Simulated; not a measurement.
# Second-order quadrupolar lines: ⁷³Ge in GeH₄

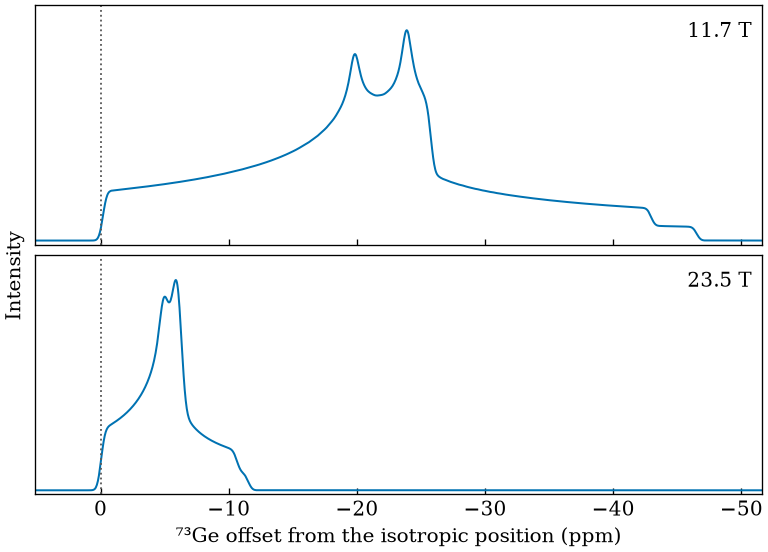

GeH₄, orthorhombic, space group P2₁2₁2₁ (No. 19). The field gradients at the nuclei come from a PBEsol calculation by the program. ⁷³Ge has spin 9/2. Drawn is its central transition under fast spinning, to second order in the quadrupolar coupling, with 0.58 ppm of broadening; dotted lines mark the isotropic shift.

```
site        neighbours  atoms in the computed cell  C_Q (MHz)     η
  Ge  four H at 1.53 Å                           4       1.91  0.82
```

One site gives one such line: its steps and horns come from crystallites in all orientations, not from several sites. The second-order effect pulls the line to the right of its isotropic position, the centre of gravity of Ge by 20.5 ppm at 11.7 T and by 5.1 ppm at 23.5 T. In ppm it falls with the square of the field, so the line also narrows by the same factor, 4.0.

Run time: 3.3 s on 4 threads of Arm Neoverse V2, shared host (SCF and fields at the nuclei, PBEsol, GeH4, 20 atoms, k-mesh 4×3×3, cutoff 420 eV).
